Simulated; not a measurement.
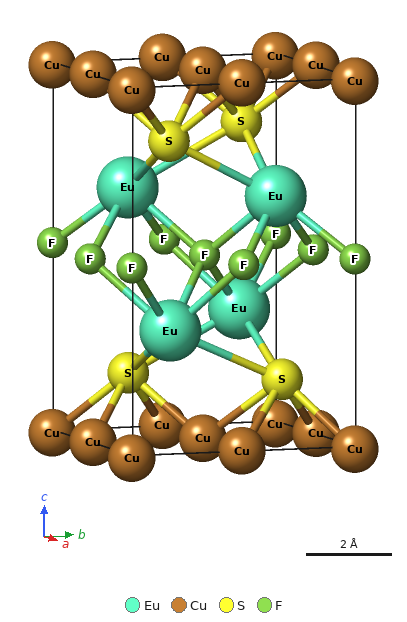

Figure 1. The starting structure (ball-and-stick view of the cell of the calculation, seen slightly off an axis). An atom can appear more than once, as a periodic image.

## Run report: EuCuSF, geometry relaxation (part 1 of 3)

The run: geometry relaxation of EuCuSF (P1, 16 atoms in the cell). Method and program: DFT PBE+U, scalar-relativistic, plane waves, PAW, Ueff = 6 eV on Eu f; Ueff = 4 eV on Cu d, spin-polarised.

The structure derives from an entry of the Crystallography Open Database. It belongs to a series of runs on one base structure; here: the perfect supercell shaken and relaxed. Figures and captions count atoms from 1; the log counts them from 0 in places.

### Input file
```yaml
crystal:
  lattice:
    - [-3.9671230959, -3.9671230959, 0.0]
    - [3.9671230959, -3.9671230959, 0.0]
    - [0.0, 0.0, 8.7763103734]
  atoms:
    - { symbol: Eu, position: [0.2430242381, 0.7467354348, 0.3296264676], spin: 7.42 }
    - { symbol: Eu, position: [0.7548329448, 0.2562141925, 0.3166626944], spin: 7.42 }
    - { symbol: Eu, position: [0.237054433, 0.2492042178, 0.6700934556], spin: 7.42 }
    - { symbol: Eu, position: [0.7428277234, 0.73308446, 0.6698644093], spin: 7.42 }
    - { symbol: Cu, position: [-0.0002609023, 0.4896606695, 0.0011093538] }
    - { symbol: Cu, position: [0.4899205319, 0.0040183252, 0.0009387451] }
    - { symbol: Cu, position: [0.0017433231, -0.0049422816, -0.0067089199] }
    - { symbol: Cu, position: [0.4960576638, 0.494063333, 0.0002027959] }
    - { symbol: S, position: [0.7588035295, 0.2486607854, 0.8319168779] }
    - { symbol: S, position: [0.2542779499, 0.7533693426, 0.838231288] }
    - { symbol: S, position: [0.7494195842, 0.7593381482, 0.171400258] }
    - { symbol: S, position: [0.2462649519, 0.2485403659, 0.1671388572] }
    - { symbol: F, position: [-0.0124676325, 0.5024687422, 0.5058059731] }
    - { symbol: F, position: [0.4996543772, -0.0120828331, 0.5005121847] }
    - { symbol: F, position: [0.4824923351, 0.5064060135, 0.4971255621] }
    - { symbol: F, position: [0.9966000595, -0.0021652602, 0.5096712376] }
basis:
  ecutwfc: 420
  xc_grid: 2
kpoints:
  mp_grid: { grid: [3, 3, 2], shift: [0.0, 0.0, 0.5] }
hamiltonian:
  xc: pbe
  hubbard:
    sites:
      - { species: Eu, l: f, u_eff: 6.0 }
      - { species: Cu, l: d, u_eff: 4.0 }
scf:
  occupations: { method: gaussian, width: 0.02 }
  lower_state_search: "off"
output:
  forces: true
  stress: false
  eigenvalues: true
  populations: true
  hubbard: { sites: [{ species: Eu, l: f }] }
magnetization:
  spin_polarized: true
relax:
  adjacent_minimum: "off"
  f_tol: 0.03
  max_steps: 25
```

Run on 8 threads of Arm Neoverse N1, 24 GiB of memory available, shared host.

Launched with:
```bash
dft run input.yaml --threads 8 --pin off --max-ram 14336MiB --backend cpu --events-out ev --progress --plain --runs-dir out
```

### Output
```
Eu: projections on atomic orbitals take those of the free atom [Kr 4d10] 4f7 5s2 5p6 5d0 6s2, of charge +0.00 (hamiltonian.pseudopotentials.projection_atoms); the dataset's partial waves leave at most 1.0e-3 of an orbital's norm unspanned inside its sphere
Cu: projections on atomic orbitals take those of the free atom [Ne] 3s2 3p6 3d10 4s1, of charge +0.00 (hamiltonian.pseudopotentials.projection_atoms); the dataset's partial waves leave at most 2.0e-6 of an orbital's norm unspanned inside its sphere
S: projections on atomic orbitals take those of the free atom [Ne] 3s2 3p4, of charge +0.00 (hamiltonian.pseudopotentials.projection_atoms); the dataset's partial waves leave at most 1.6e-7 of an orbital's norm unspanned inside its sphere
F: projections on atomic orbitals take those of the free atom [He] 2s2 2p5, of charge +0.00 (hamiltonian.pseudopotentials.projection_atoms); the dataset's partial waves leave at most 1.6e-8 of an orbital's norm unspanned inside its sphere
Engine: dft, aarch64-unknown-linux-gnu
Pseudopotentials: kind: paw
Pseudopotential: Eu, paw, valence charge 17, recommended cutoff 420 eV (normal), Eu.paw
Pseudopotential: Cu, paw, valence charge 19, recommended cutoff 420 eV (normal), Cu.paw
Pseudopotential: S, paw, valence charge 6, recommended cutoff 420 eV (normal), S.paw
Pseudopotential: F, paw, valence charge 7, recommended cutoff 420 eV (normal), F.paw
Functional definition: PBE
  parameter kappa = 0.804
  parameter beta = 0.06672455060314922
  exchange = pbe_x(kappa = kappa, mu = beta*pi^2/3)
  correlation = pbe_c(beta = beta)
Crystal: 16 atoms, lattice volume = 276.244 Å³
Basis set: ecut = 420 eV, 5417 PW (Γ), exchange–correlation on 80×80×120 points (8 copies of the dense FFT grid, shifted against one another)
Bands: 136, of which v1, the nominal top of the filled ones, is band 98 counted from 1 (97 counted from 0)
Symmetry: 1 space group operations
Space group: P1 (ITA 1), of the structure as read, at distance tolerance 6.5e-5 Å
Magnetic group: BNS 1.1 (UNI 1), of the structure as read, at distance tolerance 6.5e-5 Å
k-points: 9 of 18 (time reversal used)
Non-local potential: Eu, projectors of the file, l = 0: 3, l = 1: 2, l = 2: 2, l = 3: 3
Non-local potential: Cu, projectors of the file, l = 0: 3, l = 1: 2, l = 2: 3, l = 3: 1
Non-local potential: S, projectors of the file, l = 0: 2, l = 1: 2, l = 2: 2
Non-local potential: F, projectors of the file, l = 0: 2, l = 1: 2, l = 2: 1
PAW form: soft (Blöchl's): semilocal exchange-correlation on the pseudo side does not see the compensation charge
PAW one-centre angular grid: Eu, 590 points (default); XC on 64 Gauss nodes
PAW one-centre angular grid: Cu, 590 points (default); XC on 64 Gauss nodes
PAW one-centre angular grid: S, 110 points (default); XC on 64 Gauss nodes
PAW one-centre angular grid: F, 110 points (default); XC on 64 Gauss nodes
Initial density: superposition of atomic densities (chi_scale 0.1, normalization cell, long waves kept whole (reshape's long-wave potential 6.14 eV rms))
Starting moments: Σ|m| = 29.68 μB on 4 of 16 sites
Initial wavefunctions: pseudopotential atomic-orbital guess
Functional: x = pbe(κ = 0.804, μ = 0.2195149727645171), c = pbe(β = 0.06672455060314922)
SCF iter   1: F=—  HF=-68683.979430 eV  |F-HF|=—  |Δ(HF+E_count)|=         —  Δρ=3.56e-1 (↑3.56e-1 ↓3.37e-1)  dr2=3.78e3  dr2_m=9.40e1  M=27.556 μB ∫|m|=28.345 μB  β_m=1.00  ethr=3.10e-3  ⟨swp⟩=11.1  Hψ=14018  notcnv=0  defer=21
preconditioner: auto → Resta (q_TF=auto, 2.577 Å⁻¹)  ε∞=4.0  [insulator: Δε(μ)=0.049 eV  Ē_g=16.129 eV  σ=0.020 eV  W_gap=0.92  n_scr=74 (ndim 8)  ℏωp=27.9 eV  f_vac=0.000  D(μ)=2.87/eV (n_scr^D=14)  ε∞_Penn≈4.0]
spin=Collinear: Resta preconditioning applied to the charge; magnetization (m = ρ↑ − ρ↓) channel mixes plain (no charge-response kernel on spin).
SCF iter   2: F=—  HF=-68433.086293 eV  |F-HF|=—  |Δ(HF+E_count)|=    2.51e2  Δρ=1.37e-1 (↑1.37e-1 ↓1.25e-1)  dr2=1.09e2  dr2_m=3.69e0  M=28.000 μB ∫|m|=28.611 μB  β_m=1.00  ethr=3.10e-3  ⟨swp⟩=14.7  Hψ=16999  notcnv=0  defer=496
SCF iter   3: F=—  HF=-68416.081813 eV  |F-HF|=—  |Δ(HF+E_count)|=    1.70e1  Δρ=6.78e-2 (↑6.78e-2 ↓6.30e-2)  dr2=3.46e1  dr2_m=3.76e-1  M=28.000 μB ∫|m|=28.430 μB  β_m=1.00  ethr=3.10e-3  ⟨swp⟩=12.0  Hψ=10990  notcnv=0  defer=416
SCF iter   4: F=—  HF=-68416.506102 eV  |F-HF|=—  |Δ(HF+E_count)|=   4.24e-1  Δρ=2.16e-2 (↑2.16e-2 ↓2.04e-2)  dr2=1.71e0  dr2_m=3.01e-2  M=28.000 μB ∫|m|=28.367 μB  β_m=0.30  ethr=3.10e-3  ⟨swp⟩=9.5  Hψ=8300  notcnv=0  defer=380
Mixer restart at iter 4: flushing history
spin-set hold released at iteration 4 (site moments contracting): the magnetisation degrees of freedom join the quasi-Newton model from the next iteration; the mixer history was flushed
SCF iter   5: F=—  HF=-68422.075384 eV  |F-HF|=—  |Δ(HF+E_count)|=    5.57e0  Δρ=1.21e-2 (↑1.21e-2 ↓1.20e-2)  dr2=7.11e-1  dr2_m=3.01e-2  M=28.000 μB ∫|m|=28.375 μB  β_m=0.62  ethr=8.72e-4  ⟨swp⟩=4.5  Hψ=5096  notcnv=0  defer=375
SCF iter   6: F=—  HF=-68427.348525 eV  |F-HF|=—  |Δ(HF+E_count)|=    5.27e0  Δρ=1.36e-2 (↑1.36e-2 ↓1.24e-2)  dr2=9.25e-1  dr2_m=4.04e-2  M=28.000 μB ∫|m|=28.365 μB  β_m=0.53  ethr=3.63e-4  ⟨swp⟩=7.3  Hψ=5169  notcnv=0  defer=377
SCF iter   7: F=—  HF=-68427.198939 eV  |F-HF|=—  |Δ(HF+E_count)|=   1.50e-1  Δρ=3.98e-3 (↑3.98e-3 ↓3.42e-3)  dr2=7.02e-2  dr2_m=1.25e-2  M=28.000 μB ∫|m|=28.364 μB  β_m=0.51  ethr=3.63e-4  ⟨swp⟩=4.6  Hψ=5214  notcnv=0  defer=372
SCF iter   8: F=—  HF=-68427.190152 eV  |F-HF|=—  |Δ(HF+E_count)|=   8.79e-3  Δρ=1.82e-3 (↑1.82e-3 ↓1.73e-3)  dr2=1.99e-2  dr2_m=2.60e-3  M=28.000 μB ∫|m|=28.371 μB  β_m=0.60  ethr=3.58e-5  ⟨swp⟩=5.4  Hψ=4761  notcnv=0  defer=375
SCF iter   9: F=—  HF=-68427.198087 eV  |F-HF|=—  |Δ(HF+E_count)|=   7.93e-3  Δρ=8.16e-4 (↑8.16e-4 ↓5.03e-4)  dr2=2.98e-3  dr2_m=5.75e-4  M=28.000 μB ∫|m|=28.373 μB  β_m=0.63  ethr=1.01e-5  ⟨swp⟩=4.3  Hψ=4414  notcnv=0  defer=370
SCF iter  10: F=—  HF=-68427.200063 eV  |F-HF|=—  |Δ(HF+E_count)|=   1.98e-3  Δρ=3.40e-4 (↑3.38e-4 ↓3.40e-4)  dr2=1.01e-3  dr2_m=2.95e-6  M=28.000 μB ∫|m|=28.377 μB  β_m=0.64  ethr=1.52e-6  ⟨swp⟩=3.4  Hψ=4079  notcnv=0  defer=366
SCF iter  11: F=—  HF=-68427.200537 eV  |F-HF|=—  |Δ(HF+E_count)|=   4.75e-4  Δρ=2.55e-4 (↑2.55e-4 ↓2.51e-4)  dr2=4.92e-4  dr2_m=9.93e-7  M=28.000 μB ∫|m|=28.378 μB  β_m=0.54  ethr=5.15e-7  ⟨swp⟩=2.2  Hψ=4192  notcnv=0  defer=366
SCF iter  12: F=—  HF=-68427.200536 eV  |F-HF|=—  |Δ(HF+E_count)|=   1.58e-6  Δρ=5.93e-5 (↑5.76e-5 ↓5.93e-5)  dr2=4.05e-5  dr2_m=1.10e-7  M=28.000 μB ∫|m|=28.378 μB  β_m=0.59  ethr=2.51e-7  ⟨swp⟩=2.2  Hψ=4101  notcnv=0  defer=366
SCF iter  13: F=-68427.200574 eV  HF=-68427.200569 eV  |F-HF|=5.61e-6  |Δ(HF+E_count)|=   3.31e-5  Δρ=2.76e-5 (↑2.76e-5 ↓2.55e-5)  dr2=7.64e-6  dr2_m=7.11e-8  M=28.000 μB ∫|m|=28.379 μB  ethr=1.15e-8  ⟨swp⟩=18.2  Hψ=18861  notcnv=0
SCF 1 converged in 13 iterations: F = -68427.200574 eV  dr2 = 7.64e-6
  greatest PAW one-centre occupation: 1.000 electrons in one spin orbital (limit 2), on the Cu atom at site 7 (counted from 0), in its partial waves of l = 0
relax step   1: F+E_penalty+E_count = -68427.20057449 eV  Δ(F+E_penalty+E_count) = +0.000e0 eV  max|allowed force component| = 5.324e-1 eV/Å  Δτ_max = 0.0000 Å  (13 SCF iters, dr2 threshold 2.25e-5 eV, accepted)
Initial density: handed on by an earlier stage of this run
Starting moments: Σ|m| = 29.68 μB on 4 of 16 sites; this step starts from the density that it was given
Initial wavefunctions: those handed on with the density
iter 1 solved again at ethr=9.07e-4 eV; its pass at ethr=3.10e-3 eV (dr2=1.78e0 eV) is discarded
SCF iter   1: F=—  HF=-68412.705896 eV  |F-HF|=—  |Δ(HF+E_count)|=         —  Δρ=1.07e-1 (↑1.07e-1 ↓8.04e-2)  dr2=1.79e0  dr2_m=2.20e1  M=28.000 μB ∫|m|=28.375 μB  β_m=0.30  ethr=9.07e-4  ⟨swp⟩=1.0  Hψ=10074  notcnv=0  defer=300
preconditioner: auto → Resta (q_TF=auto, 2.577 Å⁻¹)  ε∞=5.4  [insulator: Δε(μ)=1.976 eV  Ē_g=13.353 eV  σ=0.020 eV  W_gap=1.00  n_scr=74 (ndim 8)  ℏωp=27.9 eV  f_vac=0.019  D(μ)=0.00/eV (n_scr^D=0)  ε∞_Penn≈5.4]
spin=Collinear: Resta preconditioning applied to the charge; magnetization (m = ρ↑ − ρ↓) channel mixes plain (no charge-response kernel on spin).
SCF iter   2: F=—  HF=-68419.517105 eV  |F-HF|=—  |Δ(HF+E_count)|=    6.81e0  Δρ=7.64e-2 (↑7.64e-2 ↓5.92e-2)  dr2=6.75e-1  dr2_m=1.16e1  M=28.000 μB ∫|m|=28.383 μB  β_m=0.65  ethr=9.07e-4  ⟨swp⟩=2.6  Hψ=3955  notcnv=0  defer=300
SCF iter   3: F=—  HF=-68427.238522 eV  |F-HF|=—  |Δ(HF+E_count)|=    7.72e0  Δρ=5.36e-3 (↑5.36e-3 ↓5.05e-3)  dr2=1.41e-1  dr2_m=1.94e-2  M=28.000 μB ∫|m|=28.362 μB  β_m=0.63  ethr=3.45e-4  ⟨swp⟩=4.0  Hψ=6601  notcnv=0  defer=308
SCF iter   4: F=—  HF=-68427.218148 eV  |F-HF|=—  |Δ(HF+E_count)|=   2.04e-2  Δρ=3.70e-3 (↑3.62e-3 ↓3.70e-3)  dr2=8.25e-2  dr2_m=2.73e-3  M=28.000 μB ∫|m|=28.384 μB  β_m=0.55  ethr=7.20e-5  ⟨swp⟩=3.3  Hψ=5196  notcnv=0  defer=358
SCF iter   5: F=—  HF=-68427.198378 eV  |F-HF|=—  |Δ(HF+E_count)|=   1.98e-2  Δρ=1.21e-3 (↑1.21e-3 ↓9.51e-4)  dr2=5.92e-3  dr2_m=1.06e-3  M=28.000 μB ∫|m|=28.383 μB  β_m=0.51  ethr=4.21e-5  ⟨swp⟩=2.0  Hψ=4054  notcnv=0  defer=358
SCF iter   6: F=—  HF=-68427.196047 eV  |F-HF|=—  |Δ(HF+E_count)|=   2.33e-3  Δρ=4.16e-4 (↑3.81e-4 ↓4.16e-4)  dr2=9.80e-4  dr2_m=1.20e-4  M=28.000 μB ∫|m|=28.381 μB  β_m=0.69  ethr=3.02e-6  ⟨swp⟩=2.0  Hψ=3951  notcnv=0  defer=358
SCF iter   7: F=—  HF=-68427.195990 eV  |F-HF|=—  |Δ(HF+E_count)|=   5.71e-5  Δρ=1.37e-4 (↑1.36e-4 ↓1.37e-4)  dr2=1.86e-4  dr2_m=3.28e-6  M=28.000 μB ∫|m|=28.381 μB  β_m=0.68  ethr=5.00e-7  ⟨swp⟩=2.0  Hψ=4142  notcnv=0  defer=358
SCF iter   8: F=—  HF=-68427.196004 eV  |F-HF|=—  |Δ(HF+E_count)|=   1.38e-5  Δρ=1.29e-4 (↑1.29e-4 ↓1.26e-4)  dr2=1.31e-4  dr2_m=1.95e-7  M=28.000 μB ∫|m|=28.381 μB  β_m=0.56  ethr=9.51e-8  ⟨swp⟩=2.0  Hψ=3996  notcnv=0  defer=358
SCF iter   9: F=—  HF=-68427.195983 eV  |F-HF|=—  |Δ(HF+E_count)|=   2.11e-5  Δρ=4.81e-5 (↑4.81e-5 ↓4.64e-5)  dr2=2.15e-5  dr2_m=8.03e-8  M=28.000 μB ∫|m|=28.381 μB  β_m=0.59  ethr=6.68e-8  ⟨swp⟩=2.0  Hψ=2934  notcnv=0  defer=358
SCF iter  10: F=-68427.195981 eV  HF=-68427.195982 eV  |F-HF|=7.03e-7  |Δ(HF+E_count)|=   7.91e-7  Δρ=1.50e-5 (↑1.50e-5 ↓1.33e-5)  dr2=2.76e-6  dr2_m=3.95e-8  M=28.000 μB ∫|m|=28.381 μB  ethr=9.04e-9  ⟨swp⟩=12.4  Hψ=12291  notcnv=0
SCF 2 converged in 10 iterations: F = -68427.195981 eV  dr2 = 2.76e-6
  greatest PAW one-centre occupation: 1.000 electrons in one spin orbital (limit 2), on the Cu atom at site 4 (counted from 0), in its partial waves of l = 0
relax step   2: F+E_penalty+E_count = -68427.19598110 eV  Δ(F+E_penalty+E_count) = +4.593e-3 eV  max|allowed force component| = 8.712e-1 eV/Å  Δτ_max = 0.1943 Å  (10 SCF iters, dr2 threshold 1.77e-5 eV, rejected (line search))
iter 1 solved again at ethr=4.58e-4 eV; its pass at ethr=3.10e-3 eV (dr2=8.98e-1 eV) is discarded
```

Timing: the PBE+U relaxation behind this (16 atoms in its input) needed 2.6 min of wall time on 8 threads of Arm Neoverse N1. The machine was shared with other jobs. The program was a development build.
